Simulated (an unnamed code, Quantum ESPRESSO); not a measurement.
# KBr (Pm-3m): phonons by linear response, part 4 of 4

Aim: the phonon dispersion of KBr (Pm-3m), checked by a second program.

Quantum ESPRESSO 7.5; DFT LDA, scalar-relativistic, plane waves, JTH PAW pseudopotentials.

So far. Step 9 (Zone-centre analysis): The rule moves no optical mode by more than 0.1 cm⁻¹. Step 11 (The LO-TO splitting (1 0 0)): The field moves one mode, from 106 to 163 cm⁻¹; the others stay.

### 13. Cross-check with the unnamed code

The same cell goes through another code, with its own cutoff. The potentials differ. Its k mesh is centred on Γ.

This step: DFT LDA, scalar-relativistic, plane waves, PseudoDojo norm-conserving pseudopotentials (unnamed code).

Contents of input.yaml:

```yaml
crystal:
  lattice:
    - [3.832695649, 0.0, 0.0]
    - [0.0, 3.832695649, 0.0]
    - [0.0, 0.0, 3.832695649]
  atoms:
    - { symbol: K, position: [0.0, 0.0, 0.0] }
    - { symbol: Br, position: [0.5, 0.5, 0.5] }
kpoints:
  mp_grid: { grid: [6, 6, 6] }
hamiltonian:
  xc: lda
  pseudopotentials: { kind: nc, accuracy: standard }
scf:
  occupations: { method: fixed }
output:
  eigenvalues: true
phonons:
  method: dfpt
  dielectric: true
  rigid_motions: translations
  qmesh: [2, 2, 2]
  temperatures: { t_max: 1000, t_step: 50 }
  qpath:
    path:
      - [[0.0, 0.0, 0.0], [0.0, 0.5, 0.0], [0.5, 0.5, 0.0], [0.0, 0.0, 0.0], [0.5, 0.5, 0.5], [0.0, 0.5, 0.0]]
      - [[0.5, 0.5, 0.5], [0.5, 0.5, 0.0]]
    npoints: 12
```

On the command line:

```bash
> dft run input.yaml --threads 2 --pin off --max-ram 4096MiB --backend cpu --events-out ev --progress --plain --runs-dir out
```

Log:

```text
Engine: dft, x86_64-unknown-linux-gnu
Pseudopotentials: kind: nc
Pseudopotential: K, nc, valence charge 9, recommended cutoff 979.609905 eV (normal), K.nc.paw (PseudoDojo's, or run here from an input of PseudoDojo's; its table is named by hamiltonian.pseudopotentials.accuracy)
Pseudopotential: Br, nc, valence charge 7, recommended cutoff 598.650497 eV (normal), Br.nc.paw (PseudoDojo's, or run here from an input of PseudoDojo's; its table is named by hamiltonian.pseudopotentials.accuracy)
Functional definition: SPW92
  exchange = slater_x
  correlation = pw_c
Crystal: 2 atoms, lattice volume = 56.301 Å³
Basis set: ecut = 979.609905 eV, 3887 PW (Γ), exchange–correlation on 80×80×80 points (8 copies of the dense FFT grid, shifted against one another)
Bands: 12, of which v1, the nominal top of the filled ones, is band 8 counted from 1 (7 counted from 0)
Symmetry: 48 space group operations
k-points: 40 of 216 (irreducible under 8 space group operations, time reversal used)
Non-local potential: K, projectors of the file, l = 0: 2, l = 1: 2, l = 2: 2
Non-local potential: Br, projectors of the file, l = 0: 2, l = 1: 2, l = 2: 2
Initial density: superposition of atomic densities (chi_scale 0.1, normalization cell, long waves kept (reshape's long-wave potential 0.00 eV rms))
Initial wavefunctions: pseudopotential atomic-orbital guess
Functional: x = slater, c = lda
SCF iter   1: F=—  HF=-1247.827844 eV  |F-HF|=—  |Δ(HF+E_count)|=         —  Δρ=4.11e-2  dr2=1.58e0  ethr=3.10e-3  ⟨swp⟩=6.4  Hψ=3111  notcnv=0  defer=66
preconditioner: auto → none  [insulator: Δε(μ)=2.922 eV  Ē_g=14.642 eV  n_scr=6 (ndim 8)  ℏωp=18.5 eV  f_vac=0.000  ε∞_Penn≈2.6]
SCF iter   2: F=—  HF=-1247.142168 eV  |F-HF|=—  |Δ(HF+E_count)|=   6.86e-1  Δρ=8.90e-3  dr2=5.11e-2  ethr=3.10e-3  ⟨swp⟩=3.7  Hψ=1466  notcnv=0  defer=68
SCF iter   3: F=—  HF=-1247.128898 eV  |F-HF|=—  |Δ(HF+E_count)|=   1.33e-2  Δρ=3.88e-3  dr2=6.36e-3  ethr=3.20e-4  ⟨swp⟩=2.0  Hψ=676  notcnv=0  defer=72
SCF iter   4: F=—  HF=-1247.128320 eV  |F-HF|=—  |Δ(HF+E_count)|=   5.78e-4  Δρ=7.45e-4  dr2=2.12e-4  ethr=3.98e-5  ⟨swp⟩=4.0  Hψ=858  notcnv=0  defer=74
SCF iter   5: F=—  HF=-1247.128361 eV  |F-HF|=—  |Δ(HF+E_count)|=   4.11e-5  Δρ=5.40e-5  dr2=1.46e-6  ethr=1.33e-6  ⟨swp⟩=2.6  Hψ=713  notcnv=0  defer=74
SCF iter   6: F=—  HF=-1247.128364 eV  |F-HF|=—  |Δ(HF+E_count)|=   2.94e-6  Δρ=1.16e-5  dr2=9.46e-8  ethr=9.15e-9  ⟨swp⟩=2.6  Hψ=846  notcnv=0  defer=70
SCF iter   7: F=—  HF=-1247.128364 eV  |F-HF|=—  |Δ(HF+E_count)|=   2.76e-8  Δρ=2.26e-6  dr2=2.03e-9  ethr=5.91e-10  ⟨swp⟩=2.5  Hψ=787  notcnv=0  defer=70
SCF iter   8: F=-1247.128364 eV  HF=-1247.128364 eV  |F-HF|=6.14e-11  |Δ(HF+E_count)|=  4.02e-10  Δρ=3.45e-7  dr2=8.37e-11  ethr=1.00e-12  ⟨swp⟩=14.1  Hψ=4745  notcnv=0
SCF 1 converged in 8 iterations: F = -1247.128364 eV  dr2 = 8.37e-11
DFPT response loops at Γ: preconditioner auto → none (the input reference at scf.mixing.eps_inf says where Resta's filter doesn't serve); β = 0.50; Broyden in place of MSR1
── the response to a field inside a basis, on 8×8×8 k-points: an SCF that follows is theirs, and a resumed run solves both again ──
Bands: 9, of which v1, the nominal top of the filled ones, is band 8 counted from 1 (7 counted from 0)
k-points: 20 of 512
Initial density: handed on by an earlier stage of this run
Initial wavefunctions: pseudopotential atomic-orbital guess (no wavefunctions were taken with the density)
Eigensolver: Dense (20 Hₖ)
SCF iter   1: F=—  HF=-1247.127583 eV  |F-HF|=—  |Δ(HF+E_count)|=         —  Δρ=5.77e-5  dr2=3.72e-7  ethr=1.00e-1
preconditioner: auto → none  [insulator: Δε(μ)=4.510 eV  Ē_g=13.554 eV  n_scr=6 (ndim 8)  ℏωp=18.5 eV  f_vac=0.000  ε∞_Penn≈2.9]
SCF iter   2: F=-1247.127584 eV  HF=-1247.127584 eV  |F-HF|=1.13e-7  |Δ(HF+E_count)|=   2.93e-7  Δρ=2.89e-5  dr2=6.29e-8  ethr=2.33e-9
SCF 1 converged in 2 iterations: F = -1247.127584 eV  dr2 = 6.29e-8
DFPT response loops at Γ: mixed as the last ones told, above
WARN: field response: ε∞ stands inside a basis, on 8×8×8 points; the force constants stand on the 6×6×6 k-mesh, whose period is 13.74 times the interband length at k = (0.0000, 0.0000, 0.0000), direct gap 4.338 eV, under 14: take them and everything formed from them as unconverged, and compare with a denser kpoints.mp_grid
NSCF: frozen V_eff on 20 k-points
NSCF: frozen V_eff on 128 k-points
DFPT response loops at q = (0, 0, -0.5) (fractional): preconditioner auto → Resta (q_TF=auto, 2.212 Å⁻¹)  ε∞=3.9 (no band partly filled); β = 1.00, the filter's whole step (`scf.mixing.beta` (0.50) is not read by the response loops at its default; to damp them type it under 1.00, their step now; it binds the ground state too); Broyden in place of MSR1
NSCF: frozen V_eff on 128 k-points
DFPT response loops at q = (0, -0.5, -0.5) (fractional): preconditioner auto → none (the input reference at scf.mixing.eps_inf says where Resta's filter doesn't serve); β = 0.50; Broyden in place of MSR1
NSCF: frozen V_eff on 80 k-points
DFPT response loops at q = (-0.5, -0.5, -0.5) (fractional): mixed as the last ones told, above
SCF converged after 8 iterations
Free energy (F): -1247.128364 eV
Harris-Foulkes:  -1247.128364 eV  (|F-HF|=6.14e-11)
Internal energy: -1247.128364 eV  (E = F + TS)
E sigma→0 (E₀):  -1247.128364 eV
Fermi energy:    3.478303 eV
--- Per-component energies (eV) ---
  E_band       = -104.706236
  E_kinetic    = 400.277792
  E_local      = -842.722228  (includes V_loc(G=0)·N_el)
  E_nonlocal   = 179.497216
  E_hartree    = 209.979745
  E_xc         = -311.454884
  E_vxc        = -261.718675  (∫ρ·V_xc dr)
  E_ewald      = -882.706004
  E_smearing   = -0.000000  (= −TS)
  E_closure    = -0.000000  (closes the sum)
  Σ components = -1247.128364   (vs F -1247.128364, Δ=0.00e0)
--- Band table (eV; the first three rows and the last of 40) ---
  k-point 0: bands = [... 4 lower, -8.2766, 3.1570, 3.1570, 3.1570, 7.4950, 8.8107, 8.8107, 13.2664]
  k-point 1: bands = [... 4 lower, -8.2329, 2.4165, 3.1528, 3.1528, 8.2070, 9.0502, 9.5856, 13.1862]
  k-point 2: bands = [... 4 lower, -8.1325, 1.3549, 3.1425, 3.1425, 9.4502, 9.7202, 11.1195, 13.2024]
  k-point 39: bands = [... 4 lower, -8.4664, 1.5475, 1.5475, 1.5475, 10.9502, 10.9502, 10.9502, 13.3259]
--- Phonons (Γ-DFPT): 2 representative perturbations + reference, on 40 of 216 k-points (Σ response iterations 7) ---
  k mesh reduced under 8 symmetry operations, with k and −k counted as one. Each operation leaves every solved perturbation unchanged. A smaller set is not considered because the run solves the response to a homogeneous field
  ASR residual: 6.089e-4 → 0.000e0 eV/Å²; symmetrization residual: 6.440e-7 eV/Å²
  ASR residual per site (eV/Å²): 6.09e-4 1.89e-4
  Γ frequencies (cm⁻¹): 0.00 0.00 0.00 104.78 104.78 104.78
  ε∞ (high-frequency dielectric tensor):
        3.125367     0.000000     0.000000
        0.000000     3.125367     0.000000
        0.000000     0.000000     3.125367
  ε⁰ (static dielectric tensor: ions relaxed, cell fixed):
        7.453187    -0.000000     0.000000
       -0.000000     7.453187     0.000000
        0.000000     0.000000     7.453187
  ε⁰ − ε∞ (ionic part):
        4.327820    -0.000000     0.000000
       -0.000000     4.327820     0.000000
        0.000000     0.000000     4.327820
  softest optical mode at Γ: 104.78 cm⁻¹; the repairs (sum rule, projections) moved no ω² at Γ by more than (2.06 cm⁻¹)²
  Born effective charges Z* (e; rows j = field, columns β = displacement):
    site 0:
         1.19468   -0.00000    0.00000
        -0.00000    1.19468    0.00000
         0.00000    0.00000    1.19468
    site 1:
        -1.19468    0.00000    0.00000
         0.00000   -1.19468    0.00000
         0.00000    0.00000   -1.19468
  Z* charge neutrality: 8.653e-4 e pre-enforcement
  solved inside a basis spanned on kpoints, on 8×8×8 k-points, its susceptibility summed on 10×10×10: ε∞ is read to err by 7.0e-3, Z* by 1.0e-2 e (field_mesh: kpoints solves on kpoints); Z* is corrected for what the basis lacks
  optical modes at Γ without the LO–TO term, one row a degenerate level:
      ω (cm⁻¹)  modes    IR ((D/Å)²/amu)
        104.78      3             3.7628
  optical modes at Γ + LO–TO along q̂ = [1.0000, 0.0000, 0.0000]:
      ω (cm⁻¹)  modes    IR ((D/Å)²/amu)
        104.78      2             2.5085
        161.81      1             1.2543
  optical modes at Γ + LO–TO along q̂ = [0.0000, 1.0000, 0.0000]:
      ω (cm⁻¹)  modes    IR ((D/Å)²/amu)
        104.78      2             2.5085
        161.81      1             1.2543
  optical modes at Γ + LO–TO along q̂ = [0.0000, 0.0000, 1.0000]:
      ω (cm⁻¹)  modes    IR ((D/Å)²/amu)
        104.78      2             2.5085
        161.81      1             1.2543
--- Phonons (arbitrary-q DFPT): 4 irreducible q on the 2×2×2 mesh ---
  q = [0.0000, 0.0000, 0.0000] (star 1, of the zone-centre solve; hermiticity 1.21e-6, symmetrization 2.72e-14): -0.00 0.00 0.00 104.78 104.78 104.78
  q = [0.0000, 0.0000, -0.5000] (star 3, 4 solved perturbations in 208 linear systems a pass and spin channel, the states on 64 of 216 k-point pairs; hermiticity 3.42e-9, symmetrization 1.70e-9): 56.84 56.84 80.18 80.18 110.03 156.17
  q = [0.0000, -0.5000, -0.5000] (star 3, 4 solved perturbations in 208 linear systems a pass and spin channel, the states on 64 of 216 k-point pairs; hermiticity 3.71e-6, symmetrization 3.25e-12): 48.12 74.86 85.65 85.65 128.80 128.80
  q = [-0.5000, -0.5000, -0.5000] (star 1, 2 solved perturbations on 40 of 216 k-point pairs; hermiticity 4.08e-12, symmetrization 2.04e-12): 95.81 95.81 95.81 116.63 116.63 116.63
  sum rule: each row above includes the acoustic sum rule's correction from the zone centre's row sums; it moved no ω² by more than (2.06 cm⁻¹)²
  mesh force constants: q→R imaginary residual 1.31e-17; ASR residual 6.089e-4 → 0.000e0 eV/Å²; symmetrization residual 1.110e-15 eV/Å²
  interpolated dispersion: 75 rows × 6 modes
  density of states and harmonic sums: on the 16×16×16 q-mesh, interpolated from the force constants of a 2×2×2 supercell (with the dipole–dipole term)
  largest difference from the sums on the solved wave vectors: F 7.91e-2 eV, S 1.11e-4 and C_V 3.22e-5 eV/K
  zero-point energy: 0.034373 eV/cell   skipped modes (ω ≤ 0): 3   left out of the sums: 1.22e-4 of the cell's modes: C_V's classical limit lies that fraction below 3 k_B per atom; for a crystal, a wire or a layer, F and S can be off by more, and a phonons.interpolated_qmesh denser along its periods is the remedy for the sampling
```

Run time: 63 s. Hardware: 2 threads of Intel Xeon Platinum 8488C (Sapphire Rapids), shared host; peak memory 0.74 GiB; 91 s of CPU time.

Read from the output:

```yaml
gap_on_the_k_mesh: 4.017 eV
sum_rule_residual_before_enforcement: 6.09e-4 eV/Å²
miss_of_the_charge_sum_rule: 8.65e-4 e
estimated_error_of_the_dielectric_tensor: 0.006977
estimated_error_of_the_born_charges: 0.01001 e
lowest_frequency_on_the_path: 0 cm⁻¹
mean_frequency: 92.4 cm⁻¹
debye_temperature_second_moment: 180 K
logarithmic_mean_frequency: 87.1 cm⁻¹
highest_optical_zone_centre_mode_no_lo_to_term: 104.8 cm⁻¹
lowest_optical_zone_centre_mode: 104.8 cm⁻¹
mean_high_frequency_dielectric_constant: 3.125
largest_born_charge_in_size_third_of_the_trace: 1.195 e
mean_static_dielectric_constant: 7.453
```

Transverse modes. Infrared lines, with heights relative to the strongest:

```csv
position (cm⁻¹),label,"IR intensity ((D/Å)²/amu), degenerate modes summed, relative"
105,T1u,100
```

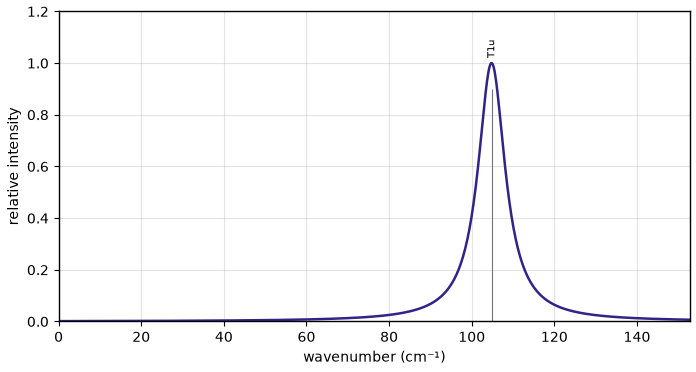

The infrared spectrum, broadened with Lorentzians of width 8 cm⁻¹; bars mark the lines.

The log warns that the force constants on this k mesh are to be taken as unconverged.

### 14. The two compared: QE JTH and the unnamed code, PseudoDojo

Worked out from the results:

| Item | Value |
| --- | --- |
| root-mean-square difference | 1.11 cm⁻¹ |
| largest difference | 1.5 cm⁻¹ |
| root-mean-square difference on the path | 1 cm⁻¹ |
| largest difference on the path | 1.5 cm⁻¹ |

The 12 of 21 modes that differ most. Frequencies side by side:

```csv
q (reciprocal lattice),mode,QE JTH (cm⁻¹),"unnamed code, PseudoDojo (cm⁻¹)"
0 0 0,4,106.3,104.8
0 0 0,5,106.3,104.8
0 0 0,6,106.3,104.8
0 0 -0.5,3,81.52,80.18
0 0 -0.5,4,81.52,80.18
0 -0.5 -0.5,1,49.34,48.12
0 -0.5 -0.5,2,76.26,74.86
0 -0.5 -0.5,5,130.3,128.8
0 -0.5 -0.5,6,130.3,128.8
-0.5 -0.5 -0.5,4,117.7,116.6
-0.5 -0.5 -0.5,5,117.7,116.6
-0.5 -0.5 -0.5,6,117.7,116.6
```

The two runs side by side. Further quantities:

```csv
quantity,QE JTH,"unnamed code, PseudoDojo"
mean ε∞,3.147,3.125
"largest Born charge in size (e; the first before, the second after the charge sum rule)",1.203,1.195
```

The interpolated bands of the two lie on top of each other.

At the solved wavevectors the largest difference (acoustic modes at Γ apart) is 1.0 % of the highest mode.

### 15. Summary of results

```json
{
  "space group after relaxation": "Pm-3m",
  "volume per atom": "28.2 Å³",
  "gap on the k-mesh": "4.01 eV",
  "highest optical zone-centre mode (no LO-TO term)": "106.3 cm⁻¹",
  "highest mode moved by the LO-TO term": "162.8 cm⁻¹",
  "mean high-frequency dielectric constant": "3.15",
  "largest Born charge in size (third of the trace)": "1.20 e",
  "mean static dielectric constant": "7.39",
  "q mesh": "2×2×2",
  "lowest mode on the q mesh (acoustic ones at the zone centre apart)": "49.3 cm⁻¹",
  "zero-point energy per atom": "17.4 meV",
  "heat capacity at 300 K": "24.5 J/(mol atoms K)",
  "vibrational entropy at 300 K": "46.7 J/(mol atoms K)",
  "imaginary modes on the q mesh": "none",
  "largest difference from the unnamed code, PseudoDojo": "1.5 cm⁻¹"
}
```

**Reading.** KBr (Pm-3m) is dynamically stable on the 2×2×2 mesh; its spectrum reaches 163 cm⁻¹. At the LDA level the optical modes of KBr (Pm-3m) at the zone centre (no LO-TO term) lie at 106 cm⁻¹. Along the directions run, the highest mode that the macroscopic field moves lies at 163 cm⁻¹. Lattice motion raises the mean dielectric constant from 3.147 to 7.390. The Born charge of Br is -1.203 e against a formal charge of -1, somewhat above it. The Lyddane-Sachs-Teller relation holds: (ωLO/ωTO)² is 2.35 and ε₀/ε∞ is 2.35. QE JTH and the unnamed code, PseudoDojo differ by 1.1 cm⁻¹ in the root mean square and by 1.5 cm⁻¹ at most, 1.0 % of the highest mode compared (acoustic modes at Γ left out; ph.x's values are those before the sum rule); the two use different potentials, and the cell was not relaxed for the second set. These are harmonic frequencies at zero temperature: anharmonic shifts and linewidths and thermal expansion are left out. The unnamed code's log warns that force constants on this k mesh are to be taken as unconverged, an error that the frequencies of both programs share. The q mesh stands for a supercell only 7.7 Å across, so branches between the solved wavevectors are rough. The structure comes from a database and need not be the phase that is stable at ambient conditions.

[Host names and launcher messages were left out of these logs when they were recorded.]

[Logs are printed without paths, hosts, clocks, repeated set-up lines and the standing remarks that a program may print on its own settings, such as how far it seeks lower states.]

[Hosts, paths, dates, database ids (printed as entryN), source tags and the programs' standing remarks are cut or masked in the printed files.]
